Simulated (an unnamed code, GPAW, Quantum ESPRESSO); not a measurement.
# Bands by layer and vacuum level of bilayer T-MgBr2, part 3 of 7

How far below the vacuum do the levels of bilayer T-MgBr2 lie, and where along the normal do they sit?

unnamed code, Quantum ESPRESSO 7.5 and GPAW 26.7.0; DFT, PBEsol, plane-wave PAW, default files, scalar-relativistic (the session's first sound run).

So far, gap on the k-mesh (eV): step 3 (relaxation) 4.64; step 4 (bands by layer) 4.64.

### Step 5. Quantum ESPRESSO: self-consistent run

This step: DFT, PBEsol, plane waves, ultrasoft GBRV pseudopotentials, scalar-relativistic (Quantum ESPRESSO 7.5).

The main run's cell is run in Quantum ESPRESSO, with other potentials, to see which digits hang on the program.

scf.in reads:

```
&control
  calculation = 'scf'
  prefix = 'pes'
  outdir = './tmp'
  pseudo_dir = './pp'
  tprnfor = .true.
/
&system
  ibrav = 0
  nat = 6
  ntyp = 2
  ecutwfc = 40.0
  ecutrho = 200.0
  occupations = 'smearing'
  nbnd = 34
  smearing = 'fd'
  degauss = 0.00147
/
&electrons
  conv_thr = 6e-09
  mixing_beta = 0.3
  electron_maxstep = 120
  mixing_mode = 'local-TF'
/
ATOMIC_SPECIES
Br 79.9040 br_pbesol_v1.4.uspp.F.UPF
Mg 24.3050 mg_pbesol_v1.4.uspp.F.UPF
CELL_PARAMETERS angstrom
 3.810000000 0.000000000 0.000000000
 -1.905000000 3.299556788 0.000000000
 0.000000000 0.000000000 24.390000000
ATOMIC_POSITIONS crystal
Br 0.333333333 0.666666667 0.685046659
Mg -0.000000000 -0.000000000 0.623558965
Br 0.666666667 0.333333333 0.562339698
Br 0.333333333 0.666666667 0.437660302
Mg 0.000000000 0.000000000 0.376441035
Br 0.666666667 0.333333333 0.314953341
K_POINTS automatic
12 12 1 0 0 0
```

Command:

```console
$ OMP_NUM_THREADS=1 mpirun -n 8 pw.x -nk 8 -in scf.in > scf.out
```

Log:

```text
Program PWSCF v.7.5 starts

     This program is part of the open-source Quantum ESPRESSO suite
     for quantum simulation of materials; please cite
         "P. Giannozzi et al., J. Phys.:Condens. Matter 21 395502 (2009);
         "P. Giannozzi et al., J. Phys.:Condens. Matter 29 465901 (2017);
         "P. Giannozzi et al., J. Chem. Phys. 152 154105 (2020);
          URL
     in publications or presentations arising from this work. More details at

     Parallel version (MPI & OpenMP), running on       8 processor cores
     Number of MPI processes:                 8
     Threads/MPI process:                     1

     MPI processes distributed on     1 nodes
     53595 MiB available memory on the printing compute node when the environment starts

     Current dimensions of program PWSCF are:
     Max number of different atomic species (ntypx) = 10
     Max number of k-points (npk) =  40000
     Max angular momentum in pseudopotentials (lmaxx) =  4
     Message from routine setup:
     using ibrav=0 with symmetry is DISCOURAGED, use correct ibrav instead

     K-points division:     npool     =       8
     Subspace diagonalization in iterative solution of the eigenvalue problem:
     a serial algorithm will be used

     G-vector sticks info
     --------------------
     sticks:   dense  smooth     PW     G-vecs:    dense   smooth      PW
     Sum         721     583    163                98847    70883   11459

     Using Slab Decomposition

     bravais-lattice index     =            0
     lattice parameter (alat)  =       7.1999  a.u.
     unit-cell volume          =    2069.1358 (a.u.)^3
     number of atoms/cell      =            6
     number of atomic types    =            2
     number of electrons       =        48.00
     number of Kohn-Sham states=           34
     kinetic-energy cutoff     =      40.0000  Ry
     charge density cutoff     =     200.0000  Ry
     scf convergence threshold =      6.0E-09
     mixing beta               =       0.3000
     number of iterations used =            8  local-TF  mixing
     Exchange-correlation= SLA  PW   PSX  PSC
                           (   1   4  10   8   0   0   0)

     celldm(1)=   7.199857  celldm(2)=   0.000000  celldm(3)=   0.000000
     celldm(4)=   0.000000  celldm(5)=   0.000000  celldm(6)=   0.000000

     crystal axes: (cart. coord. in units of alat)
               a(1) = (   1.000000   0.000000   0.000000 )
               a(2) = (  -0.500000   0.866025   0.000000 )
               a(3) = (   0.000000   0.000000   6.401575 )

     reciprocal axes: (cart. coord. in units 2 pi/alat)
               b(1) = (  1.000000  0.577350 -0.000000 )
               b(2) = (  0.000000  1.154701  0.000000 )
               b(3) = (  0.000000 -0.000000  0.156212 )

     PseudoPot. # 1 for Br read from file:
     ./pp/br_pbesol_v1.4.uspp.F.UPF
     Pseudo is Ultrasoft + core correction, Zval =  7.0
     Generated by new atomic code, or converted to UPF format
     Using radial grid of  879 points,  6 beta functions with:
                l(1) =   0
                l(2) =   0
                l(3) =   1
                l(4) =   1
                l(5) =   2
                l(6) =   2
     Q(r) pseudized with  8 coefficients,  rinner =    1.200   1.200   1.200
                                                       1.200   1.200

     PseudoPot. # 2 for Mg read from file:
     ./pp/mg_pbesol_v1.4.uspp.F.UPF
     Pseudo is Ultrasoft, Zval = 10.0
     Generated by new atomic code, or converted to UPF format
     Using radial grid of  821 points,  7 beta functions with:
                l(1) =   0
                l(2) =   0
                l(3) =   0
                l(4) =   1
                l(5) =   1
                l(6) =   2
                l(7) =   2
     Q(r) pseudized with  8 coefficients,  rinner =    1.200   1.200   1.200
                                                       1.200   1.200

     atomic species   valence    mass     pseudopotential
     Br                7.00    79.90400     Br( 1.00)
     Mg               10.00    24.30500     Mg( 1.00)

     12 Sym. Ops., with inversion, found

   Cartesian axes

     site n.     atom                  positions (alat units)
         1        Br     tau(   1) = (  -0.0000000   0.5773503   4.3853774  )
         2        Mg     tau(   2) = (   0.0000000   0.0000000   3.9917594  )
         3        Br     tau(   3) = (   0.5000000   0.2886751   3.5998596  )
         4        Br     tau(   4) = (  -0.0000000   0.5773503   2.8017152  )
         5        Mg     tau(   5) = (   0.0000000   0.0000000   2.4098154  )
         6        Br     tau(   6) = (   0.5000000   0.2886751   2.0161974  )

     number of k points=    19  Fermi-Dirac smearing, width (Ry)=  0.0015
                       cart. coord. in units 2pi/alat
        k(    1) = (   0.0000000   0.0000000   0.0000000), wk =   0.0138889
        k(    2) = (   0.0000000   0.0962250   0.0000000), wk =   0.0833333
        k(    3) = (   0.0000000   0.1924501   0.0000000), wk =   0.0833333
        k(    4) = (   0.0000000   0.2886751   0.0000000), wk =   0.0833333
        k(    5) = (   0.0000000   0.3849002   0.0000000), wk =   0.0833333
        k(    6) = (   0.0000000   0.4811252   0.0000000), wk =   0.0833333
        k(    7) = (   0.0000000  -0.5773503   0.0000000), wk =   0.0416667
        k(    8) = (   0.0833333   0.1443376   0.0000000), wk =   0.0833333
        k(    9) = (   0.0833333   0.2405626   0.0000000), wk =   0.1666667
        k(   10) = (   0.0833333   0.3367877   0.0000000), wk =   0.1666667
        k(   11) = (   0.0833333   0.4330127   0.0000000), wk =   0.1666667
        k(   12) = (   0.0833333   0.5292377   0.0000000), wk =   0.1666667
        k(   13) = (   0.1666667   0.2886751   0.0000000), wk =   0.0833333
        k(   14) = (   0.1666667   0.3849002   0.0000000), wk =   0.1666667
        k(   15) = (   0.1666667   0.4811252   0.0000000), wk =   0.1666667
        k(   16) = (   0.1666667   0.5773503   0.0000000), wk =   0.0833333
        k(   17) = (   0.2500000   0.4330127   0.0000000), wk =   0.0833333
        k(   18) = (   0.2500000   0.5292377   0.0000000), wk =   0.1666667
        k(   19) = (   0.3333333   0.5773503   0.0000000), wk =   0.0277778

     Dense  grid:    98847 G-vectors     FFT dimensions: (  36,  36, 216)

     Smooth grid:    70883 G-vectors     FFT dimensions: (  30,  30, 192)

     Initial potential from superposition of free atoms

[...]
total energy              =    -412.94413873 Ry
     estimated scf accuracy    <       0.00001350 Ry

     iteration #  8     ecut=    40.00 Ry     beta= 0.30
     Davidson diagonalization with overlap
     ethr =  2.81E-08,  avg # of iterations =  7.3

     negative rho (up, down):  1.256E-04 0.000E+00

     total energy              =    -412.94416221 Ry
     estimated scf accuracy    <       0.00000438 Ry

     iteration #  9     ecut=    40.00 Ry     beta= 0.30
     Davidson diagonalization with overlap
     ethr =  9.12E-09,  avg # of iterations =  4.7

     negative rho (up, down):  1.522E-04 0.000E+00

     total energy              =    -412.94416189 Ry
     estimated scf accuracy    <       0.00000216 Ry

     iteration # 10     ecut=    40.00 Ry     beta= 0.30
     Davidson diagonalization with overlap
     ethr =  4.49E-09,  avg # of iterations =  2.3

     negative rho (up, down):  1.341E-04 0.000E+00

     total energy              =    -412.94416216 Ry
     estimated scf accuracy    <       0.00000038 Ry

     iteration # 11     ecut=    40.00 Ry     beta= 0.30
     Davidson diagonalization with overlap
     ethr =  8.00E-10,  avg # of iterations =  5.2

     negative rho (up, down):  1.373E-04 0.000E+00

     total energy              =    -412.94416242 Ry
     estimated scf accuracy    <       0.00000006 Ry

     iteration # 12     ecut=    40.00 Ry     beta= 0.30
     Davidson diagonalization with overlap
     ethr =  1.27E-10,  avg # of iterations =  5.1

     negative rho (up, down):  1.142E-04 0.000E+00

     total energy              =    -412.94416240 Ry
     estimated scf accuracy    <       0.00000007 Ry

     iteration # 13     ecut=    40.00 Ry     beta= 0.30
     Davidson diagonalization with overlap
     ethr =  1.27E-10,  avg # of iterations =  3.3

     negative rho (up, down):  1.093E-04 0.000E+00

     total energy              =    -412.94416241 Ry
     estimated scf accuracy    <       0.00000001 Ry

     iteration # 14     ecut=    40.00 Ry     beta= 0.30
     Davidson diagonalization with overlap
     ethr =  2.61E-11,  avg # of iterations =  3.8

     negative rho (up, down):  9.820E-05 0.000E+00

     End of self-consistent calculation

          k = 0.0000 0.0000 0.0000 (  8859 PWs)   bands (ev):

   -76.0514 -76.0514 -43.0095 -43.0095 -43.0074 -43.0074 -43.0074 -43.0074
   -16.0527 -15.9340 -15.4936 -15.3719  -5.5322  -5.0111  -3.1715  -2.6806
    -2.6806  -2.6029  -2.6029  -2.3495  -2.3214  -2.3214  -2.2617  -2.2617
     2.3824   3.0124   3.6992   3.7013   4.7287   4.9788   5.7138   6.5798
     6.5804   6.7090

          k = 0.0000 0.0962 0.0000 (  8859 PWs)   bands (ev):

   -76.0514 -76.0514 -43.0094 -43.0094 -43.0076 -43.0076 -43.0075 -43.0075
   -16.0174 -15.9009 -15.4730 -15.3550  -5.4849  -4.9978  -3.2872  -2.9472
    -2.7567  -2.7508  -2.6709  -2.6007  -2.4937  -2.3489  -2.2776  -2.2642
     2.6986   3.2511   3.9950   4.0004   4.8137   5.0432   5.7386   6.3252
     6.3762   6.7081

          k = 0.0000 0.1925 0.0000 (  8853 PWs)   bands (ev):

   -76.0514 -76.0514 -43.0093 -43.0093 -43.0083 -43.0083 -43.0076 -43.0076
   -15.9172 -15.8075 -15.4168 -15.3098  -5.3584  -4.9899  -3.7651  -3.5501
    -3.1634  -3.0179  -2.9389  -2.8370  -2.7528  -2.4338  -2.3383  -2.2976
     3.3731   3.7059   4.5324   4.5640   5.0643   5.2035   5.7311   5.9416
     6.2381   6.7301

          k = 0.0000 0.2887 0.0000 (  8805 PWs)   bands (ev):

   -76.0514 -76.0514 -43.0092 -43.0092 -43.0091 -43.0091 -43.0078 -43.0078
   -15.7691 -15.6710 -15.3408 -15.2519  -5.2341  -5.0748  -4.4485  -4.1794
    -3.6746  -3.3861  -3.1518  -3.0355  -2.7785  -2.5577  -2.4386  -2.4015
     3.7309   3.9526   4.4310   4.6210   5.3777   5.6193   5.8299   6.0272
     6.5887   6.7389

          k = 0.0000 0.3849 0.0000 (  8838 PWs)   bands (ev):

[...]
6.6392   7.0864

          k = 0.0000 0.4811 0.0000 (  8830 PWs)   bands (ev):

[...]
7.0824   7.1224

          k = 0.0000-0.5774 0.0000 (  8860 PWs)   bands (ev):

[...]
7.0809   7.5823

          k = 0.0833 0.1443 0.0000 (  8843 PWs)   bands (ev):

[...]
6.1068   6.7433

          k = 0.0833 0.2406 0.0000 (  8832 PWs)   bands (ev):

[...]
6.2659   6.5602

          k = 0.0833 0.3368 0.0000 (  8812 PWs)   bands (ev):

[...]
6.7221   6.7506

          k = 0.0833 0.4330 0.0000 (  8844 PWs)   bands (ev):

[...]
6.7903   7.1208

          k = 0.0833 0.5292 0.0000 (  8846 PWs)   bands (ev):

[...]
7.0086   7.2365

          k = 0.1667 0.2887 0.0000 (  8821 PWs)   bands (ev):

[...]
6.2549   6.5315

          k = 0.1667 0.3849 0.0000 (  8820 PWs)   bands (ev):

[...]
6.8197   6.9025

          k = 0.1667 0.4811 0.0000 (  8845 PWs)   bands (ev):

[...]
6.8575   7.2243

          k = 0.1667 0.5774 0.0000 (  8860 PWs)   bands (ev):

[...]
6.8190   7.0895

          k = 0.2500 0.4330 0.0000 (  8845 PWs)   bands (ev):

[...]
7.0852   7.2253

          k = 0.2500 0.5292 0.0000 (  8845 PWs)   bands (ev):

   -76.0513 -76.0513 -43.0102 -43.0102 -43.0092 -43.0092 -43.0088 -43.0088
   -15.3091 -15.2755 -15.1964 -15.1863  -5.4293  -5.3900  -4.9957  -4.7410
    -4.5701  -4.4402  -3.9844  -3.7874  -3.3149  -3.0142  -2.8049  -2.6792
     3.8999   4.2603   5.3639   5.6436   6.0295   6.0798   6.4736   6.9692
     7.3488   7.4124

          k = 0.3333 0.5774 0.0000 (  8847 PWs)   bands (ev):

   -76.0513 -76.0513 -43.0098 -43.0098 -43.0098 -43.0098 -43.0088 -43.0088
   -15.2504 -15.2504 -15.2016 -15.2016  -5.3574  -5.2032  -4.9072  -4.9072
    -4.6269  -4.6269  -4.2054  -3.9824  -3.1572  -3.1572  -2.7447  -2.7447
     3.8683   4.4187   5.5158   5.5159   6.2175   6.2175   6.8612   7.4596
     7.6720   7.6931

     the Fermi energy is     0.0045 ev

!    total energy              =    -412.94416239 Ry
     estimated scf accuracy    <          5.7E-09 Ry
     smearing contrib. (-TS)   =       0.00000000 Ry
     internal energy E=F+TS    =    -412.94416239 Ry

     The total energy is F=E-TS. E is the sum of the following terms:
     one-electron contribution =   -1676.45737892 Ry
     hartree contribution      =     837.44733311 Ry
     xc contribution           =    -112.16571512 Ry
     ewald contribution        =     538.23159852 Ry

     convergence has been achieved in  14 iterations

     negative rho (up, down):  9.820E-05 0.000E+00

     Forces acting on atoms (cartesian axes, Ry/au):

     atom    1 type  1   force =     0.00000000    0.00000000    0.00174155
     atom    2 type  2   force =     0.00000000   -0.00000000    0.00160347
     atom    3 type  1   force =     0.00000000    0.00000000    0.00132955
     atom    4 type  1   force =    -0.00000000   -0.00000000   -0.00132955
     atom    5 type  2   force =     0.00000000    0.00000000   -0.00160347
     atom    6 type  1   force =     0.00000000    0.00000000   -0.00174155

     Total force =     0.003840     Total SCF correction =     0.000273

     XML data file, charge density, pseudopotentials, collected wavefunctions

     Called by init_run:

     Called by electrons:

     Called by c_bands:

     Called by *egterg:

     Called by h_psi:

     General routines

     Parallel routines

=------------------------------------------------------------------------------=
   JOB DONE.
=------------------------------------------------------------------------------=
```

Hardware: 8 MPI ranks of AMD EPYC 7B13 (Zen 3), shared host.

Numbers from this step:

```
free energy  : -5618.3916 eV
Fermi energy : 0.004520 eV
```

### Step 6. Quantum ESPRESSO: planar potential

pp.x writes the bare plus Hartree potential and average.x takes its planar mean, whose flat part in the vacuum is the vacuum level.

pp.in reads:

```
&inputpp
  prefix = 'pes'
  outdir = './tmp'
  filplot = 'v.dat'
  plot_num = 11
/
```

average.in reads:

```
1
v.dat
1.0
400
3
3.779
```

Command:

```console
$ OMP_NUM_THREADS=1 pp.x -in pp.in > pp.out
$ OMP_NUM_THREADS=1 average.x < average.in > average.out
```

Log:

```text
[banner, memory and clock lines left out]
Program POST-PROC v.7.5 starts

          URL

     ./tmp/pes.save/

     IMPORTANT: XC functional enforced from input :
     Exchange-correlation= PBESOL
                           (   1   4  10   8   0   0   0)
     Any further DFT definition will be discarded
     Please, verify this is what you really want

     G-vector sticks info

     negative rho (up, down):  9.820E-05 0.000E+00

     Calling punch_plot, plot_num =  11
     Writing data to file  v.dat
     Message from routine chdens:
     namelist plot not found or invalid, exiting
```

Numbers from this step:

| Item | Value |
| --- | --- |
| ionisation potential, upper face | 7.338 eV |
| upper vacuum level less the lowest empty level (Kohn–Sham affinity) | 2.694 eV |
| ionisation potential, lower face | 7.338 eV |

The planar mean, electrostatic potential oscillates, so the rows of the table below give means over windows of 2 Å about each position, cut where the curve ends. Its maxima inside the range that stand out by 2 % of the span (Å: eV): 7.7: 9.15, 8.5: -0.623, 9.8: -0.709, 10.7: 9.09, 12.2: 6.66, 13.7: 9.09, 14.6: -0.709, 15.9: -0.623, 16.7: 9.15. Its minima: 7.1: 1.47, 8.3: -1.37, 9.2: -4.80, 10.1: -1.44, 11.2: 1.43, 13.2: 1.43, 14.3: -1.44, 15.2: -4.80, 16.1: -1.37, 17.3: 1.47.

From the valence-band maximum. Planar mean, electrostatic potential against z; means over each step:

| z (Å) | planar mean, electrostatic potential (eV) |
| --- | --- |
| 0 | 7.34 |
| 2 | 7.34 |
| 4 | 7.34 |
| 6 | 6.55 |
| 8 | 2.19 |
| 10 | 0.905 |
| 12 | 4.94 |
| 14 | 2.24 |
| 16 | 0.810 |
| 18 | 5.62 |
| 20 | 7.33 |
| 22 | 7.34 |
| 24 | 7.34 |

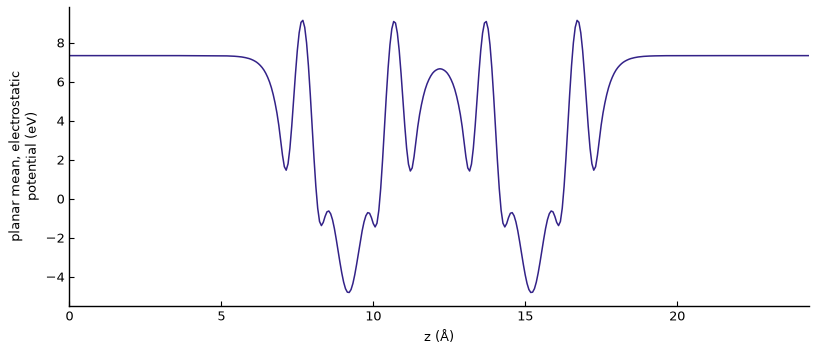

Planar mean, electrostatic potential, plotted against z.

(Part 3 of 7 ends here.)

[Logs are printed without paths, hosts, clocks, repeated set-up lines and the standing remarks that a program may print on its own settings, such as how far it seeks lower states.]

[Hosts, paths, dates, database ids (printed as entryN), source tags and the programs' standing remarks are cut or masked in the printed files.]

[Maps of the electrostatic potential energy from the unnamed code leave out the sawtooth potential of an applied field or a dipole correction, so their vacuum need not be flat; work functions include it.]
